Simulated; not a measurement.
**Single-point calculation of Mg6HO6 (part 1 of 2)**

The run: single-point calculation of Mg6HO6 (slab, 26 atoms in the cell). Method and program: DFT PBE+D3(BJ), scalar-relativistic, plane waves, PAW, no spin polarisation.

The structure derives from an entry of the Crystallography Open Database. It belongs to a series of runs on one base structure; here: the whole at its places in the relaxed adsorbed structure. Figures and captions count atoms from 1; the log counts them from 0 in places.

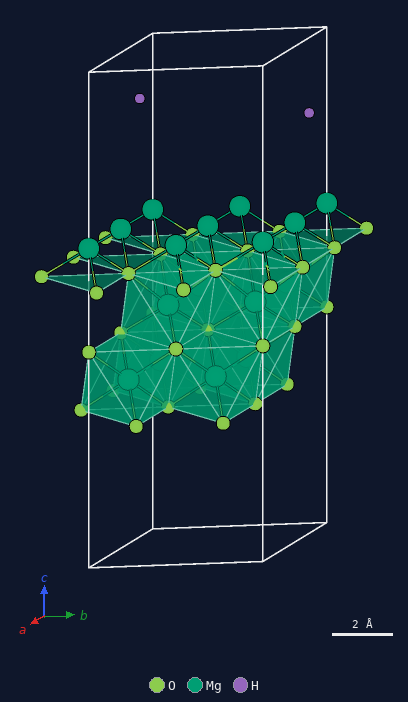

**Figure 1.** The structure as given in the input (polyhedral view of the cell of the calculation, with the vacuum cut short, seen slightly off an axis; polyhedra are completed across the faces of the cell). An atom can appear more than once, as a periodic image.

**Input**
```yaml
crystal:
  lattice:
    - [5.9506164706, 0.0, 0.0]
    - [-2.9753082353, 5.1533850317, 0.0]
    - [0.0, 0.0, 24.4485225033]
  atoms:
    - { symbol: O, position: [0.1666666667, 0.3333333333, 0.3272181376] }
    - { symbol: O, position: [0.1666666667, 0.8333333333, 0.3272181376] }
    - { symbol: O, position: [0.6666666667, 0.3333333333, 0.3272181376] }
    - { symbol: O, position: [0.6666666667, 0.8333333333, 0.3272181376] }
    - { symbol: Mg, position: [0.3333333333, 0.1666666667, 0.3769006695] }
    - { symbol: Mg, position: [0.3333333333, 0.6666666667, 0.3769006695] }
    - { symbol: Mg, position: [0.8333333333, 0.1666666667, 0.3769006695] }
    - { symbol: Mg, position: [0.8333333333, 0.6666666667, 0.3769006695] }
    - { symbol: O, position: [0.5, 0.5, 0.4265832015] }
    - { symbol: O, position: [0.5, 0.0, 0.4265832015] }
    - { symbol: O, position: [0.0, 0.5, 0.4265832015] }
    - { symbol: O, position: [0.0, 0.0, 0.4265832015] }
    - { symbol: Mg, position: [0.6666533752, 0.3333695825, 0.4723422039] }
    - { symbol: Mg, position: [0.6666592252, 0.8333225244, 0.4723480192] }
    - { symbol: Mg, position: [0.1667148666, 0.333371599, 0.4723421533] }
    - { symbol: Mg, position: [0.1666660497, 0.8333311329, 0.4723448014] }
    - { symbol: O, position: [0.8332870614, 0.6666319751, 0.5278108156] }
    - { symbol: O, position: [0.8333924796, 0.1667974246, 0.5278095547] }
    - { symbol: O, position: [0.3333400426, 0.6666337297, 0.527811776] }
    - { symbol: O, position: [0.3333681598, 0.1667424845, 0.5278034247] }
    - { symbol: Mg, position: [8.26201e-05, 0.500172927, 0.5742650978] }
    - { symbol: Mg, position: [-4.11704e-05, -8.3951e-06, 0.5741805945] }
    - { symbol: Mg, position: [0.5000195399, 0.5000421315, 0.5742667109] }
    - { symbol: Mg, position: [0.5000200186, -7.6635e-06, 0.5741869817] }
    - { symbol: H, position: [0.2561049204, 1.0193501129, 0.7460807419] }
    - { symbol: H, position: [0.2404865017, 0.9867545594, 0.7160868562] }
basis:
  ecutwfc: 420
kpoints:
  mp_grid: { grid: [3, 3, 1] }
hamiltonian:
  xc: pbe
  dispersion: d3bj
scf:
  occupations: { method: gaussian, width: 0.05 }
output:
  forces: true
  eigenvalues: true
  write_density: true
  volumetric_format: npy
efield:
  axis: 3
  dipole_correction: true
  ramp_width: 0.04
```

Hardware: 4 threads of Arm Neoverse V1, 24 GiB of memory available, shared host.

Launch command:
```bash
dft run input.yaml --threads 4 --pin off --max-ram 10240MiB --backend cpu --events-out ev --progress --plain --runs-dir out
```

**Log**
```
Engine: dft, aarch64-unknown-linux-gnu
Pseudopotentials: kind: paw
Pseudopotential: O, paw, valence charge 6, recommended cutoff 420 eV (normal), O.paw
Pseudopotential: Mg, paw, valence charge 10, recommended cutoff 420 eV (normal), Mg.paw
Pseudopotential: H, paw, valence charge 1, recommended cutoff 420 eV (normal), H.paw
Functional definition: PBE
  parameter kappa = 0.804
  parameter beta = 0.06672455060314922
  exchange = pbe_x(kappa = kappa, mu = beta*pi^2/3)
  correlation = pbe_c(beta = beta)
Crystal: 26 atoms, lattice volume = 749.734 Å³
Basis set: ecut = 420 eV, 14625 PW (Γ), exchange–correlation on 80×80×360 points (8 copies of the dense FFT grid, shifted against one another)
Bands: 123, of which v1, the nominal top of the filled ones, is band 97 counted from 1 (96 counted from 0)
Symmetry: 1 space group operations
Space group: P1 (ITA 1), of the structure as read, at distance tolerance 9.1e-5 Å
k-points: 5 of 9 (time reversal used)
Non-local potential: O, projectors of the file, l = 0: 2, l = 1: 2, l = 2: 1
Non-local potential: Mg, projectors of the file, l = 0: 3, l = 1: 2, l = 2: 1
Non-local potential: H, projectors of the file, l = 0: 2, l = 1: 1
PAW form: soft (Blöchl's): semilocal exchange-correlation on the pseudo side does not see the compensation charge
PAW one-centre angular grid: O, 110 points (default); XC on 64 Gauss nodes
PAW one-centre angular grid: Mg, 110 points (default); XC on 64 Gauss nodes
PAW one-centre angular grid: H, 110 points (default); XC on 64 Gauss nodes
Initial density: superposition of atomic densities (neutral atoms: chi_scale 0, normalization atom), corrected by the library's trained network
Initial wavefunctions: pseudopotential atomic-orbital guess
Functional: x = pbe(κ = 0.804, μ = 0.2195149727645171), c = pbe(β = 0.06672455060314922)
SCF iter   1: F=—  HF=-29945.818170 eV  |F-HF|=—  |Δ(HF+E_count)|=         —  Δρ=2.17e-2  dr2=4.47e1  ethr=1.77e-3  p=0.724 e·Å  D=1.75e-1 V/Å  ΔV_dip=-4.27 eV  dr2_dipole=1.90e1  V_vac-E_F(+/−)=5.30/9.57 eV  ⟨swp⟩=9.6  Hψ=3125  notcnv=0  defer=74
efield: sawtooth ramp at fractional position 0.0166 (placed from the atoms, in the widest stretch of the axis that holds none; the zero of the levels goes with the place), width 0.0400; the density the first Hamiltonian is built on has a dipole p = 0.724 e·Å; the dipole correction subtracts the counter field D = 1.75e-1 V/Å, which shifts the + side's vacuum level by -4.27 eV against the − side's; the planar-averaged density in the ramp window peaks in size at 2.6e-5 e/Å³
preconditioner: auto → LDOS  [insulator: Δε(μ)=0.258 eV  Ē_g=13.012 eV  σ=0.050 eV  W_gap=0.83  n_scr=136 (ndim 8)  ℏωp=13.4 eV  f_vac=0.596  D(μ)=9.42/eV (n_scr^D=52)  ε∞_Penn≈2.1  β→1.0]
SCF iter   2: F=—  HF=-30123.613091 eV  |F-HF|=—  |Δ(HF+E_count)|=    1.78e2  Δρ=2.22e-1  dr2=6.91e3  ethr=1.77e-3  p=3.337 e·Å  D=8.05e-1 V/Å  ΔV_dip=-19.69 eV  dr2_dipole=6.24e3  V_vac-E_F(+/−)=-3.45/16.24 eV  ⟨swp⟩=8.4  Hψ=1691  notcnv=0  defer=93  recentre
SCF iter   3: F=—  HF=-29944.910500 eV  |F-HF|=—  |Δ(HF+E_count)|=    1.79e2  Δρ=3.74e-3  dr2=3.03e0  ethr=1.77e-3  p=0.782 e·Å  D=1.89e-1 V/Å  ΔV_dip=-4.61 eV  dr2_dipole=1.37e0  V_vac-E_F(+/−)=5.19/9.80 eV  ⟨swp⟩=4.6  Hψ=1416  notcnv=0  defer=83
SCF iter   4: F=—  HF=-29944.797852 eV  |F-HF|=—  |Δ(HF+E_count)|=   1.13e-1  Δρ=2.67e-3  dr2=2.17e-1  ethr=1.56e-3  p=0.672 e·Å  D=1.62e-1 V/Å  ΔV_dip=-3.96 eV  dr2_dipole=1.23e-1  V_vac-E_F(+/−)=5.92/9.88 eV  ⟨swp⟩=1.8  Hψ=722  notcnv=0  defer=83
SCF iter   5: F=—  HF=-29944.865103 eV  |F-HF|=—  |Δ(HF+E_count)|=   6.73e-2  Δρ=1.19e-2  dr2=8.09e0  ethr=1.12e-4  p=0.545 e·Å  D=1.32e-1 V/Å  ΔV_dip=-3.22 eV  dr2_dipole=2.35e0  V_vac-E_F(+/−)=6.79/10.02 eV  ⟨swp⟩=2.8  Hψ=928  notcnv=0  defer=89
SCF iter   6: F=—  HF=-29944.976094 eV  |F-HF|=—  |Δ(HF+E_count)|=   1.11e-1  Δρ=9.65e-3  dr2=8.20e0  ethr=1.12e-4  p=0.558 e·Å  D=1.35e-1 V/Å  ΔV_dip=-3.29 eV  dr2_dipole=4.15e0  V_vac-E_F(+/−)=6.64/9.94 eV  ⟨swp⟩=2.4  Hψ=736  notcnv=0  defer=89
SCF iter   7: F=—  HF=-29944.858487 eV  |F-HF|=—  |Δ(HF+E_count)|=   1.18e-1  Δρ=5.09e-3  dr2=2.58e0  ethr=1.12e-4  p=0.584 e·Å  D=1.41e-1 V/Å  ΔV_dip=-3.44 eV  dr2_dipole=1.51e0  V_vac-E_F(+/−)=6.53/9.98 eV  ⟨swp⟩=1.2  Hψ=712  notcnv=0  defer=92
SCF iter   8: F=—  HF=-29944.780477 eV  |F-HF|=—  |Δ(HF+E_count)|=   7.80e-2  Δρ=9.14e-4  dr2=1.52e-1  ethr=1.12e-4  p=0.617 e·Å  D=1.49e-1 V/Å  ΔV_dip=-3.64 eV  dr2_dipole=1.66e-1  V_vac-E_F(+/−)=6.38/10.03 eV  ⟨swp⟩=1.6  Hψ=527  notcnv=0  defer=92
SCF iter   9: F=—  HF=-29944.780005 eV  |F-HF|=—  |Δ(HF+E_count)|=   4.72e-4  Δρ=3.81e-3  dr2=8.40e-1  ethr=7.84e-5  p=0.639 e·Å  D=1.54e-1 V/Å  ΔV_dip=-3.77 eV  dr2_dipole=1.43e-1  V_vac-E_F(+/−)=6.27/10.06 eV  ⟨swp⟩=1.0  Hψ=514  notcnv=0  defer=92  recentre
SCF iter  10: F=—  HF=-29944.773457 eV  |F-HF|=—  |Δ(HF+E_count)|=   6.55e-3  Δρ=6.69e-4  dr2=7.99e-2  ethr=7.84e-5  p=0.644 e·Å  D=1.55e-1 V/Å  ΔV_dip=-3.80 eV  dr2_dipole=9.60e-2  V_vac-E_F(+/−)=6.23/10.04 eV  ⟨swp⟩=2.4  Hψ=754  notcnv=0  defer=83
SCF iter  11: F=—  HF=-29944.753313 eV  |F-HF|=—  |Δ(HF+E_count)|=   2.01e-2  Δρ=3.62e-4  dr2=1.86e-2  ethr=4.12e-5  p=0.736 e·Å  D=1.78e-1 V/Å  ΔV_dip=-4.34 eV  dr2_dipole=1.40e-2  V_vac-E_F(+/−)=5.72/10.07 eV  ⟨swp⟩=3.4  Hψ=753  notcnv=0  defer=83
SCF iter  12: F=—  HF=-29944.744344 eV  |F-HF|=—  |Δ(HF+E_count)|=   8.97e-3  Δρ=2.83e-3  dr2=5.60e-1  ethr=9.59e-6  p=0.909 e·Å  D=2.19e-1 V/Å  ΔV_dip=-5.36 eV  dr2_dipole=2.42e-1  V_vac-E_F(+/−)=4.69/10.06 eV  ⟨swp⟩=3.0  Hψ=967  notcnv=0  defer=83  recentre
SCF iter  13: F=—  HF=-29944.744278 eV  |F-HF|=—  |Δ(HF+E_count)|=   6.57e-5  Δρ=3.11e-3  dr2=7.52e-1  ethr=9.59e-6  p=0.930 e·Å  D=2.24e-1 V/Å  ΔV_dip=-5.49 eV  dr2_dipole=3.09e-1  V_vac-E_F(+/−)=4.59/10.08 eV  ⟨swp⟩=1.6  Hψ=540  notcnv=0  defer=83
SCF iter  14: F=—  HF=-29944.740372 eV  |F-HF|=—  |Δ(HF+E_count)|=   3.91e-3  Δρ=6.58e-4  dr2=3.05e-2  ethr=9.59e-6  p=0.928 e·Å  D=2.24e-1 V/Å  ΔV_dip=-5.48 eV  dr2_dipole=1.31e-2  V_vac-E_F(+/−)=4.59/10.06 eV  ⟨swp⟩=1.6  Hψ=541  notcnv=0  defer=83
SCF iter  15: F=—  HF=-29944.740257 eV  |F-HF|=—  |Δ(HF+E_count)|=   1.15e-4  Δρ=2.55e-4  dr2=4.17e-3  ethr=9.59e-6  p=0.932 e·Å  D=2.25e-1 V/Å  ΔV_dip=-5.50 eV  dr2_dipole=1.68e-3  V_vac-E_F(+/−)=4.57/10.07 eV  ⟨swp⟩=1.0  Hψ=532  notcnv=0  defer=83
SCF iter  16: F=—  HF=-29944.740252 eV  |F-HF|=—  |Δ(HF+E_count)|=   5.19e-6  Δρ=1.54e-4  dr2=1.44e-3  ethr=2.15e-6  p=0.932 e·Å  D=2.25e-1 V/Å  ΔV_dip=-5.50 eV  dr2_dipole=5.85e-4  V_vac-E_F(+/−)=4.57/10.07 eV  ⟨swp⟩=1.4  Hψ=618  notcnv=0  defer=83
SCF iter  17: F=—  HF=-29944.740256 eV  |F-HF|=—  |Δ(HF+E_count)|=   4.49e-6  Δρ=9.76e-5  dr2=4.50e-4  ethr=7.43e-7  p=0.933 e·Å  D=2.25e-1 V/Å  ΔV_dip=-5.50 eV  dr2_dipole=1.84e-4  V_vac-E_F(+/−)=4.56/10.07 eV  ⟨swp⟩=1.6  Hψ=597  notcnv=0  defer=83
SCF iter  18: F=—  HF=-29944.740244 eV  |F-HF|=—  |Δ(HF+E_count)|=   1.21e-5  Δρ=2.68e-5  dr2=1.35e-5  ethr=2.32e-7  p=0.933 e·Å  D=2.25e-1 V/Å  ΔV_dip=-5.50 eV  dr2_dipole=2.21e-6  V_vac-E_F(+/−)=4.56/10.07 eV  ⟨swp⟩=1.6  Hψ=586  notcnv=0  defer=83
SCF iter  19: F=—  HF=-29944.740027 eV  |F-HF|=—  |Δ(HF+E_count)|=   2.17e-4  Δρ=2.03e-5  dr2=7.17e-6  ethr=6.94e-9  p=0.933 e·Å  D=2.25e-1 V/Å  ΔV_dip=-5.50 eV  dr2_dipole=1.85e-6  V_vac-E_F(+/−)=4.56/10.07 eV  ⟨swp⟩=2.8  Hψ=872  notcnv=0  defer=83
SCF iter  20: F=—  HF=-29944.740027 eV  |F-HF|=—  |Δ(HF+E_count)|=   5.67e-8  Δρ=1.43e-5  dr2=7.06e-6  ethr=3.70e-9  p=0.933 e·Å  D=2.25e-1 V/Å  ΔV_dip=-5.50 eV  dr2_dipole=2.61e-6  V_vac-E_F(+/−)=4.56/10.07 eV  ⟨swp⟩=2.2  Hψ=747  notcnv=0  defer=83
SCF iter  21: F=—  HF=-29944.740027 eV  |F-HF|=—  |Δ(HF+E_count)|=   4.73e-7  Δρ=1.05e-5  dr2=2.47e-6  ethr=3.64e-9  p=0.933 e·Å  D=2.25e-1 V/Å  ΔV_dip=-5.50 eV  dr2_dipole=8.27e-7  V_vac-E_F(+/−)=4.56/10.07 eV  ⟨swp⟩=1.0  Hψ=532  notcnv=0  defer=83
SCF iter  22: F=—  HF=-29944.740027 eV  |F-HF|=—  |Δ(HF+E_count)|=   3.89e-8  Δρ=4.89e-6  dr2=4.50e-7  ethr=1.27e-9  p=0.933 e·Å  D=2.25e-1 V/Å  ΔV_dip=-5.50 eV  dr2_dipole=9.42e-8  V_vac-E_F(+/−)=4.56/10.07 eV  ⟨swp⟩=1.4  Hψ=555  notcnv=0  defer=83
SCF iter  23: F=-29944.740028 eV  HF=-29944.740028 eV  |F-HF|=1.18e-7  |Δ(HF+E_count)|=   1.89e-7  Δρ=2.34e-6  dr2=6.82e-8  ethr=5.15e-11  p=0.933 e·Å  D=2.25e-1 V/Å  ΔV_dip=-5.50 eV  dr2_dipole=4.55e-10  V_vac-E_F(+/−)=4.56/10.07 eV  ⟨swp⟩=22.6  Hψ=4344  notcnv=0
SCF 1 converged in 23 iterations: F = -29944.740028 eV  dr2 = 6.82e-8
  greatest PAW one-centre occupation: 1.000 electrons in one spin orbital (limit 2), on the Mg atom at site 12 (counted from 0), in its partial waves of l = 0
```

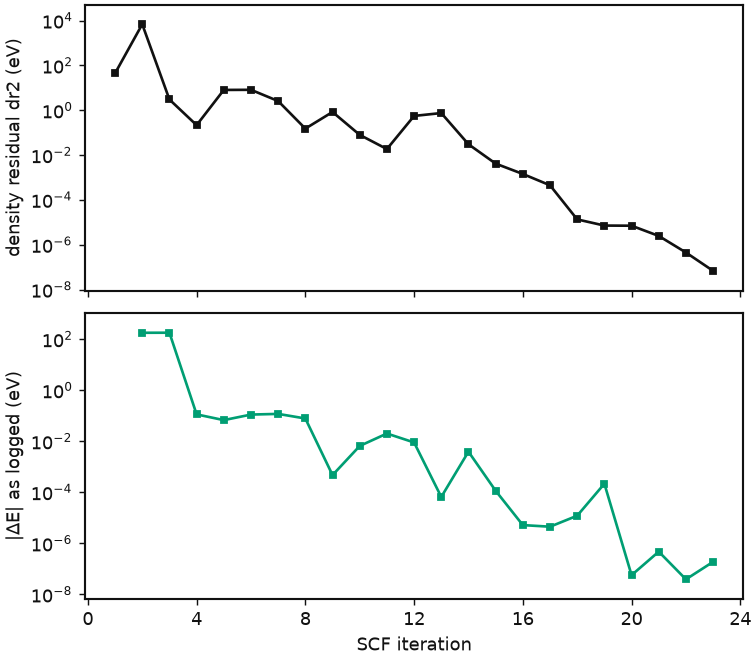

**Figure 2.** Convergence of the self-consistent field: density residual dr2 and size of the energy change against the SCF iteration. The residual falls unevenly and jumps up by a factor of two or more 4 times on the way down.

```
SCF converged after 23 iterations
Free energy (F): -29944.740028 eV
Harris-Foulkes:  -29944.740028 eV  (|F-HF|=1.18e-7)
Internal energy: -29944.706028 eV  (E = F + TS)
E sigma→0 (E₀):  -29944.723028 eV
Entropy (-TS):   -0.034000 eV (-1.308 meV/atom)
Fermi energy:    -1.484388 eV
Dipole field:    D = 0.225092 V/Å  (p = 0.932621 e·Å, saw-weighted, corrected)
Work function:   Φ+ = 4.5646 eV   Φ− = 10.0677 eV
Levels:          The Fermi level and band energies are counted from a zero that moves with the ramp; work functions are not
--- Per-component energies (eV) ---
  E_band       = -5742.536310
  E_kinetic    = 3062.031646
  E_local      = -238133.470139  (includes V_loc(G=0)·N_el)
  E_nonlocal   = 1722.100800
  E_hartree    = 114945.991428
  E_xc         = -1264.147677
  E_vxc        = -1618.770286  (∫ρ·V_xc dr)
  E_paw        = -5397.946071  (= ΣΔE_a)
  E_vpaw       = -748.876949  (= ΣTr[D̂ρ^β])
  E_aug_tail   = 0.026746  (compensation charges beyond the density's cutoff)
  E_efield     = 0.104963  (sawtooth field / dipole correction)
  E_vefield    = 82.484315  (∫n·V_field dr)
  E_ewald      = 95125.637786
  E_disp       = -5.035510  (pairwise vdW)
  E_smearing   = -0.034000  (= −TS)
  E_closure    = -0.000000  (closes the sum)
  Σ components = -29944.740028   (vs F -29944.740028, Δ=0.00e0)
```

The PBE+D3(BJ) single point behind this (26 atoms in its input) took 27 s on 4 threads of Arm Neoverse V1. The machine was shared, so the time is rough. The program was a development build.
